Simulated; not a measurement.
# Sharvin conductance of Ta (Im-3m)

Is Ta (Im-3m) a good ballistic conductor?

Program: the unnamed code. Level of theory: unnamed-code plane-wave DFT, PBE, JTH PAW files; ballistic transport by layer matching (Landauer), zero bias. Results are calculated unless marked as measured.

### 1. Set-up

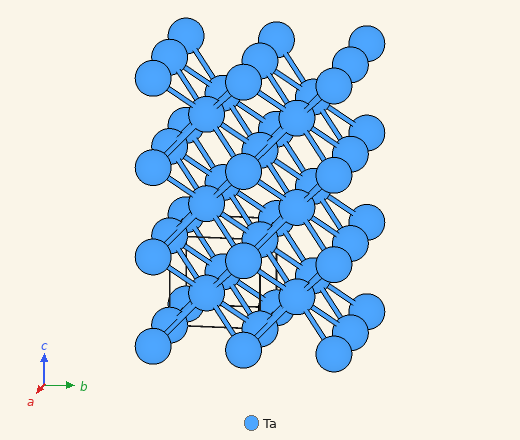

The cell as given, slightly off an axis (tantalum blue). 2×2×3 cells are drawn. This picture shows the conventional cell, with its axes. Some periodic images of atoms are drawn too.

### 2. Ground state

A single point of the primitive cell comes first: the pressure and the density of states show where the cell and the Fermi level stand, and the states by energy give velocity sums over the whole Fermi surface.

Contents of input.yaml:

```yaml
crystal:
  lattice:
    - [-1.65128, 1.65128, 1.65128]
    - [1.65128, -1.65128, 1.65128]
    - [1.65128, 1.65128, -1.65128]
  atoms:
    - { symbol: Ta, position: [0.0, 0.0, 0.0] }
hamiltonian:
  xc: pbe
  pseudopotentials: { kind: paw, source: jth }
scf:
  occupations: { method: fermi_dirac, width: 0.1 }
kpoints:
  mp_grid: { grid: [17, 17, 17] }
output:
  states_by_energy: { minimum_broadening: 0.025 }
  dos: { projected: false, e_range: [-8, 6], de: 0.05 }
  forces: true
  stress: true
  write_potential: true
  write_density: true
  volumetric_format: npy
  elf: true
```

On the command line:

```console
$ dft run input.yaml --threads 2 --pin off --max-ram 4096MiB --backend cpu --events-out ev --progress --plain --runs-dir out
```

Numbers of over 12 decimals in the logs are rounded to 6 here.

Output:

```text
Warning: <dir> the checks of this Ta dataset prove no rule for summing its radial tables, as where they were carried onto another mesh than they were made on, and Gregory's rule is taken, under which a leading mesh point left out moves its sums only by what lay on the interval it spanned. That does not make them correct, and they differ from Quantum ESPRESSO's on this file; a re-export a fraction of a mesh step off can move them. hamiltonian.pseudopotentials.radial_quadrature: simpson_from_first_knot sums it by `pw.x`'s rule; on a PAW file no value gives `pw.x`'s numbers. What more to know: hamiltonian.pseudopotentials.radial_quadrature, in the input reference
Engine: dft, x86_64-unknown-linux-gnu
Pseudopotentials: kind: paw
Pseudopotential: Ta, paw, valence charge 13, recommended cutoff 1290 eV (normal), Ta.paw
Functional definition: PBE
  parameter kappa = 0.804
  parameter beta = 0.066725
  exchange = pbe_x(kappa = kappa, mu = beta*pi^2/3)
  correlation = pbe_c(beta = beta)
Crystal: 1 atoms, lattice volume = 18.010 Å³
Basis set: ecut = 1290 eV, 1865 PW (Γ), exchange–correlation on 72×72×72 points (8 copies of the dense FFT grid, shifted against one another)
Bands: 11, of which v1, the nominal top of the filled ones, is band 7 counted from 1 (6 counted from 0)
Symmetry: 48 space group operations
Space group: Im-3m (ITA 229), of the structure as read, at distance tolerance 2.6e-5 Å
k-points: 165 of 4913
Non-local potential: Ta, projectors of the file, l = 0: 2, l = 1: 2, l = 2: 2
PAW form: soft (Blöchl's): semilocal exchange-correlation on the pseudo side does not see the compensation charge
PAW one-centre angular grid: Ta, 590 points (default); XC on 126 of its mesh's 976 points in the sphere
Initial density: superposition of atomic densities (chi_scale 0.1, normalization cell)
Initial wavefunctions: pseudopotential atomic-orbital guess
Functional: x = pbe(κ = 0.804, μ = 0.219515), c = pbe(β = 0.066725)
SCF iter   1: F=—  HF=-9893.199214 eV  |F-HF|=—  |Δ(HF+E_count)|=         —  Δρ=4.18e-2  dr2=3.50e-1  ethr=3.10e-3  ⟨swp⟩=5.6  Hψ=14226  notcnv=0
preconditioner: auto → none  [metal: Δε(μ)=0.009 eV  Ē_g=8.520 eV  σ=0.100 eV  W_gap=0.02  n_scr=0 (ndim 8)  ℏωp=19.6 eV  f_vac=0.000  D(μ)=1.25/eV (n_scr^D=12)]
SCF iter   2: F=—  HF=-9893.073649 eV  |F-HF|=—  |Δ(HF+E_count)|=   1.26e-1  Δρ=1.38e-2  dr2=2.31e-2  ethr=2.69e-3  ⟨swp⟩=2.1  Hψ=3853  notcnv=0  defer=9
SCF iter   3: F=—  HF=-9893.070159 eV  |F-HF|=—  |Δ(HF+E_count)|=   3.49e-3  Δρ=3.84e-3  dr2=1.01e-3  ethr=1.78e-4  ⟨swp⟩=2.1  Hψ=2789  notcnv=0  defer=9
SCF iter   4: F=—  HF=-9893.070416 eV  |F-HF|=—  |Δ(HF+E_count)|=   2.57e-4  Δρ=1.74e-4  dr2=2.50e-6  ethr=7.77e-6  ⟨swp⟩=1.0  Hψ=1812  notcnv=0  defer=9
SCF iter   5: F=—  HF=-9893.070426 eV  |F-HF|=—  |Δ(HF+E_count)|=   9.70e-6  Δρ=1.66e-5  dr2=4.59e-8  ethr=7.69e-10  ⟨swp⟩=10.1  Hψ=14456  notcnv=0
SCF iter   6: F=-9893.070426 eV  HF=-9893.070426 eV  |F-HF|=5.89e-10  |Δ(HF+E_count)|=   1.09e-8  Δρ=2.09e-6  dr2=7.92e-10  ethr=3.53e-10  ⟨swp⟩=5.2  Hψ=9540  notcnv=0
SCF 1 converged in 6 iterations: F = -9893.070426 eV  dr2 = 7.92e-10
  greatest PAW one-centre occupation: 0.998 electrons in one spin orbital (limit 2), on the Ta atom at site 0 (counted from 0), in its partial waves of l = 0
NSCF: frozen V_eff on 8 k-points
SCF converged after 6 iterations
Free energy (F): -9893.070426 eV
Harris-Foulkes:  -9893.070426 eV  (|F-HF|=5.89e-10)
Internal energy: -9893.027567 eV  (E = F + TS)
E sigma→0 (E₀):  -9893.048997 eV
Entropy (-TS):   -0.042859 eV (-42.859 meV/atom)
Fermi energy:    18.316949 eV
--- Per-component energies (eV) ---
  E_band       = -108.037818
  E_kinetic    = 163.610522
  E_local      = 23.872287  (includes V_loc(G=0)·N_el)
  E_nonlocal   = -351.034080
  E_hartree    = 212.518181
  E_xc         = -222.253375
  E_vxc        = -109.316258  (∫ρ·V_xc dr)
  E_paw        = -8378.929774  (= ΣΔE_a)
  E_vpaw       = -260.207615  (= ΣTr[D̂ρ^β])
  E_aug_tail   = 0.000115  (compensation charges beyond the density's cutoff)
  E_ewald      = -1340.811443
  E_smearing   = -0.042859  (= −TS)
  E_closure    = -0.000000  (closes the sum)
  Σ components = -9893.070426   (vs F -9893.070426, Δ=0.00e0)
--- Forces (eV/Å), atoms counted from 1 ---
  atom   1  Ta     0.00000000     0.00000000     0.00000000
  max |Σ_I F_I| component: 5.09e-31 eV/Å
--- Stress (GPa, compression-positive) ---
        3.196045      -0.000000       0.000000
       -0.000000       3.196045       0.000000
        0.000000       0.000000       3.196045
  P = ⅓ Tr σ = 3.1960 GPa (31.960 kbar)
--- Band table (eV; the first three rows and the last of 165) ---
  k-point 0: bands = [... 3 lower, -14.7567, 10.3905, 19.0483, 19.0483, 19.0483, 22.3221, 22.3221, 33.2747]
  k-point 1: bands = [... 3 lower, -14.7569, 10.5449, 18.9467, 19.0191, 19.1998, 22.1553, 22.3220, 33.4159]
  k-point 2: bands = [... 3 lower, -14.7576, 10.9904, 18.6698, 18.8927, 19.6492, 21.8226, 22.3313, 33.7610]
  k-point 164: bands = [... 3 lower, -15.5680, 14.5467, 14.5655, 24.6217, 24.6217, 25.0725, 26.6723, 27.5608]
```

It took 94 s on 2 threads of Intel Xeon Platinum 8559C (Emerald Rapids), shared host; peak memory 1.1 GiB.

Numbers from this step:

```
free energy             : -9893.0704 eV
energy at zero smearing : -9893.0490 eV
Fermi energy            : 18.32 eV
pressure                : 3.196 GPa
```

The density of states has structure finer than the step of the table below, so its rows give means over 1 eV, whole bins alone (the curve runs from -8 to 4.6 eV). Peaks (eV: height): -2.9: 1.25, -1.4: 2.85, -0.2: 2.18.

Cut short of the highest computed levels, where the bands run out. Table of density of states by energy, zero at the Fermi level; means over each step:

| energy (eV) | density of states (states/eV a cell) |
| --- | --- |
| -7 | 0.0639 |
| -6 | 0.117 |
| -5 | 0.215 |
| -4 | 0.626 |
| -3 | 0.951 |
| -2 | 0.560 |
| -1 | 1.62 |
| 0 | 1.38 |
| 1 | 0.375 |
| 2 | 0.534 |
| 3 | 0.907 |
| 4 | 1.11 |

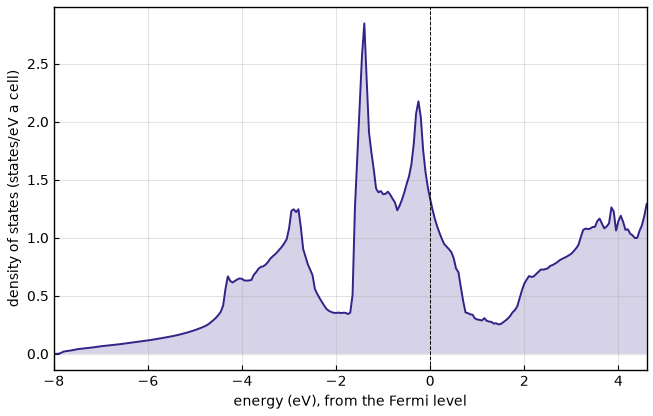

Density of states against energy.

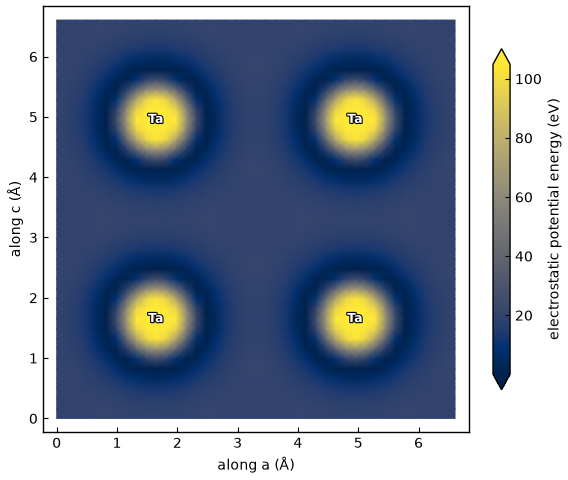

Electrostatic potential energy in the ac plane of the conventional cell at fractional y = 0.000, with atoms of Ta within 0.2 Å of it. With pseudopotentials it is smooth inside the atoms' cores, unlike the true potential. The map starts off the cell's origin, so that atoms lie inside it.

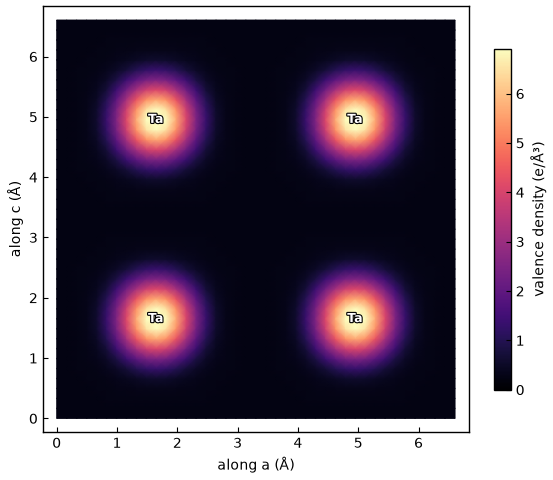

Valence density in the ac plane of the conventional cell at fractional y = 0.000, with atoms of Ta within 0.2 Å of it. It is the smooth field of the valence electrons, not physical close to the nuclei. The map starts off the cell's origin, so that atoms lie inside it.

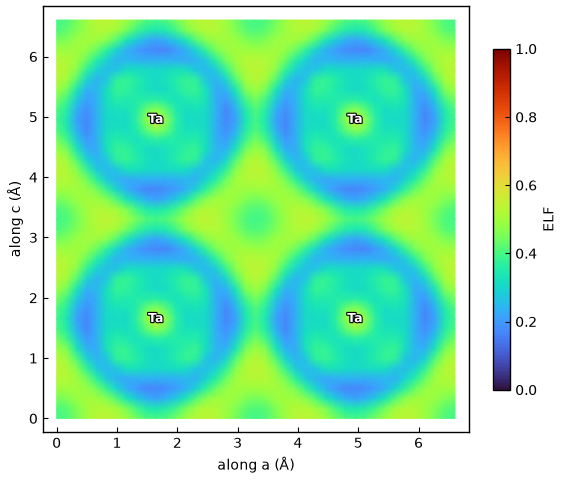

ELF in the ac plane of the conventional cell at fractional y = 0.000, with atoms of Ta within 0.2 Å of it. It is the smooth field of the valence electrons, not physical close to the nuclei. The map starts off the cell's origin, so that atoms lie inside it.

The pressure of 3.2 GPa shows that this functional would expand the cell, by an amount that the stiffness sets; the lattice is kept as given.

### 3. Current along the normal of (100)

System of this step: Ta. Symmetry: Im-3m, No. 229, cubic system. Conventional cell: a = 3.303 Å, b = 3.303 Å, c = 3.303 Å, α = 90.00°, β = 90.00°, γ = 90.00°. Nearest to Ta lie 8 Ta at 2.86 Å. built on the (1 0 0) plane.

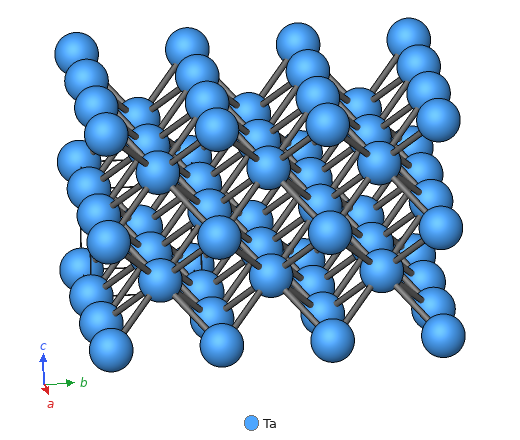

The cell of this step (tantalum blue). 3×3×2 cells are drawn. Some periodic images of atoms are drawn too.

input.yaml, the sections that differ from step 2:

```yaml
crystal:
  lattice:
    - [3.30256, 0.0, 0.0]
    - [0.0, 3.30256, 0.0]
    - [0.0, 0.0, 3.30256]
  atoms:
    - { symbol: Ta, position: [0.0, 0.0, 0.0] }
    - { symbol: Ta, position: [0.5, 0.5, 0.5] }
kpoints:
  mp_grid: { grid: [12, 12, 12] }
output:
  transmission:
    leads: [[0, 0]]
    kmesh: [26, 26]
    e_range: [-0.27, 0.27]
    de: 0.036
# hamiltonian, scf: as in step 2
```

Output:

```text
[...]
Warning: basis.ecutrho_ratio 4 (ecutrho = 5160 eV, dense FFT grid 40×40×40): the grid does not resolve the core-correction charge of Ta (measure 0.11 e/Å^2.5); warned from 0.08. The energy and each atom's force then go with where the atoms sit on the grid: [figures from the program's tests cut] If this deck is also warned that a cutoff or its ratio is below what is recommended, mend that before anything below. First try basis.xc_grid, which is 1 on this run (the dense grid itself), where it is not refused (2, then 3). Above 1 the core-correction charge is laid on the exchange–correlation grid, and this warning is never given, whether or not the level is enough: [rest of the remark cut]
[...]
Crystal: 2 atoms, lattice volume = 36.021 Å³
Basis set: ecut = 1290 eV, 3791 PW (Γ)
Bands: 17, of which v1, the nominal top of the filled ones, is band 13 counted from 1 (12 counted from 0)
Symmetry: 96 space group operations
[...]
k-points: 84 of 1728
[...]
SCF iter   1: F=—  HF=-19786.395255 eV  |F-HF|=—  |Δ(HF+E_count)|=         —  Δρ=4.19e-2  dr2=7.02e-1  ethr=3.10e-3  ⟨swp⟩=5.0  Hψ=7300  notcnv=0
[...]
SCF iter   6: F=-19786.138231 eV  HF=-19786.138231 eV  |F-HF|=1.86e-10  |Δ(HF+E_count)|=  8.44e-10  Δρ=2.09e-6  dr2=8.83e-10  ethr=1.38e-10  ⟨swp⟩=1.2  Hψ=4602  notcnv=0
the search or the solves at the SCF's close seem to have found levels that the self-consistency loop had missed (the run counts 1). By its estimate they hold under 1e-12 electrons; where the run keeps them, the occupations were computed again with them
SCF 1 converged in 6 iterations: F = -19786.138231 eV  dr2 = 8.83e-10
[...]
transmission: 88 of 840 steps passed
transmission: 168 of 840 steps passed
[...]
transmission: 840 of 840 steps passed
SCF converged after 6 iterations
Free energy (F): -19786.138231 eV
[...]
Internal energy: -19786.050533 eV  (E = F + TS)
E sigma→0 (E₀):  -19786.094382 eV
Entropy (-TS):   -0.087698 eV (-43.849 meV/atom)
Fermi energy:    18.317169 eV
[...]
--- Band table (eV; the first three rows and the last of 84) ---
  k-point 0: bands = [... 9 lower, 14.5056, 14.5056, 19.0488, 19.0488, 19.0488, 22.3225, 22.3225, 25.1550]
  k-point 1: bands = [... 9 lower, 14.5884, 14.6245, 19.0250, 19.0250, 19.1222, 22.0560, 22.4119, 24.2571]
  k-point 2: bands = [... 9 lower, 14.8358, 14.9418, 18.9749, 18.9749, 19.3409, 21.3512, 22.6643, 22.9840]
  k-point 83: bands = [... 9 lower, 17.0760, 17.0760, 17.0760, 17.0760, 17.0760, 23.4068, 23.4068, 23.4068]
--- Transmission ---
  basis      : 293 plane waves across, 8 finite elements along
  points     : 105, standing for a mesh of 26 x 26
  filling    : by the input's occupations and mesh, since the crystals that have channels conduct as metals do. If one of these is a semiconductor, that mesh has misplaced its level
  energies   : 16 from -0.270000 to 0.270000 eV about the Fermi level, 0.036000 eV apart; the leads are filled to 0.000000 eV, and channels, transmission and decay are at 0.018000 eV
  crystal 0  : Ta2, at the sites [0, 0], period 3.3026 Å: whole cells are its period
    offset         : up to 0.0000 Å between an atom of the period and one for which it stands
    filled         : 18.7 meV over the level at which it is neutral
    channels       : 2.489645e0 a spin
    conductance    : 1.7842e15 S/m² at 300 K; may be off by some 0.0 % by where its bands' edges are placed, 2.9 % from the k-mesh, 1.3 % from the distance to neutral
    slowest decay  : 0.0369 /Å at (0.3846, 0.3077)
```

Wall time 19 min (2 threads); peak memory 0.88 GiB.

This step gave:

```yaml
free_energy: -19786.1382 eV
energy_at_zero_smearing: -19786.0944 eV
cell_area: 10.91 Å²
ballistic_conductance_of_the_lead: 1.78e15 S/m²
estimated_errors_of_the_lead_s_conductance: 0, 2.9, 1.3 % (band edges, k-mesh, distance from neutral)
lead_conductance_per_cell: 2.512 G₀
```

Per spin. Open channels, zone mean, lead against energy, zero at the Fermi level:

| energy (eV) | open channels, zone mean, lead |
| --- | --- |
| -0.270 | 3.06 |
| -0.234 | 3.02 |
| -0.198 | 2.92 |
| -0.162 | 2.82 |
| -0.126 | 2.79 |
| -0.090 | 2.70 |
| -0.054 | 2.57 |
| -0.018 | 2.54 |
| 0.018 | 2.49 |
| 0.054 | 2.43 |
| 0.090 | 2.32 |
| 0.126 | 2.26 |
| 0.162 | 2.21 |
| 0.198 | 2.16 |
| 0.234 | 2.10 |
| 0.270 | 2.01 |

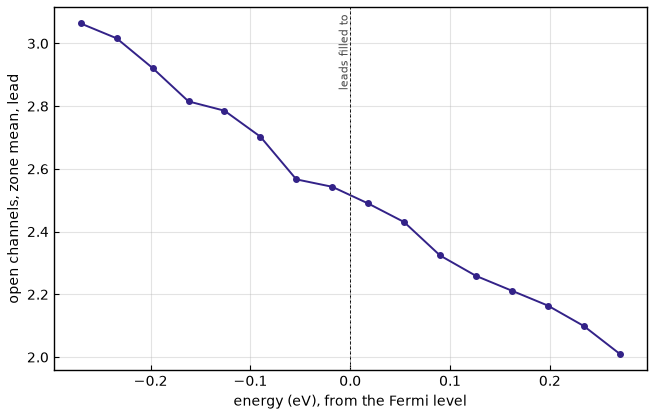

Open channels, zone mean, lead, plotted against energy.

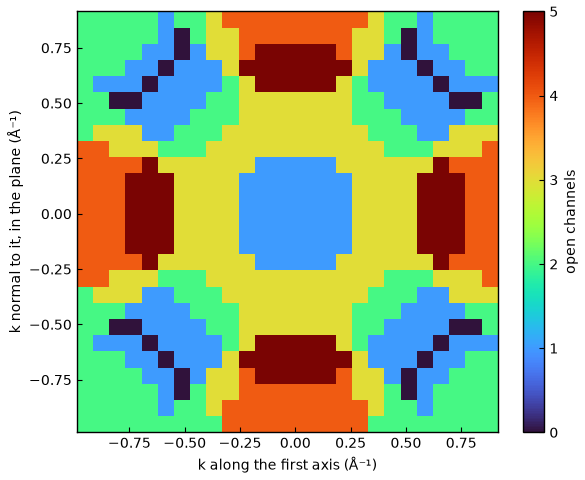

Open channels over k1 and k2. At -0.0180 eV from the Fermi level (the log's summary may quote the solved energy on the other side of it).

K parallel (0, 0); listed up to 1.5 Å⁻¹. Im kz of the slowest decaying states against energy, zero at the Fermi level:

| energy (eV) | decay 1 (Å⁻¹) | decay 2 (Å⁻¹) | decay 3 (Å⁻¹) | decay 4 (Å⁻¹) |
| --- | --- | --- | --- | --- |
| -0.270 | 0.366 | 0.567 | 0.579 | 0.971 |
| -0.234 | 0.367 | 0.558 | 0.569 | 0.967 |
| -0.198 | 0.368 | 0.550 | 0.558 | 0.963 |
| -0.162 | 0.369 | 0.540 | 0.547 | 0.959 |
| -0.126 | 0.370 | 0.531 | 0.537 | 0.955 |
| -0.090 | 0.371 | 0.521 | 0.525 | 0.952 |
| -0.054 | 0.371 | 0.511 | 0.514 | 0.948 |
| -0.018 | 0.372 | 0.500 | 0.502 | 0.944 |
| 0.018 | 0.373 | 0.489 | 0.490 | 0.940 |
| 0.054 | 0.373 | 0.478 | 0.478 | 0.936 |
| 0.090 | 0.374 | 0.465 | 0.466 | 0.932 |
| 0.126 | 0.374 | 0.452 | 0.454 | 0.928 |
| 0.162 | 0.375 | 0.439 | 0.441 | 0.924 |
| 0.198 | 0.376 | 0.425 | 0.428 | 0.920 |
| 0.234 | 0.376 | 0.410 | 0.413 | 0.916 |
| 0.270 | 0.376 | 0.395 | 0.398 | 0.912 |

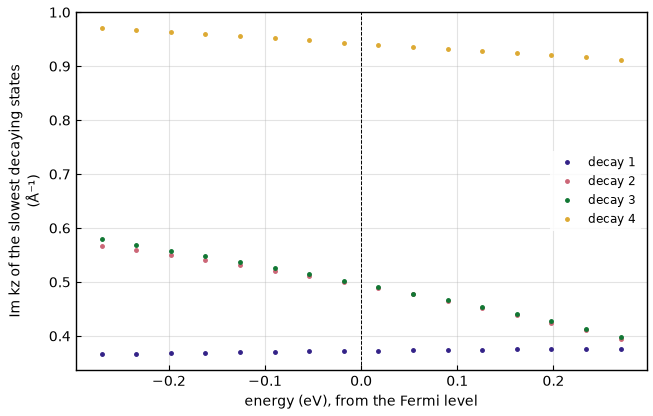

Im kz of the slowest decaying states against energy.

The program's largest error estimate for it is 2.9 %, from the k-mesh.

By hand: G/A = G0 N/A = 7.748×10⁻⁵ S × 2.512 / 10.91×10⁻²⁰ m² = 1.78×10¹⁵ S/m², with N the thermal mean of the channels per spin.

(Continued in part 2 of 2.)

[Logs are printed without paths, hosts, clocks, repeated set-up lines and the standing remarks that a program may print on its own settings, such as how far it seeks lower states.]

[Hosts, paths, dates, database ids (printed as entryN), source tags and the programs' standing remarks are cut or masked in the printed files.]
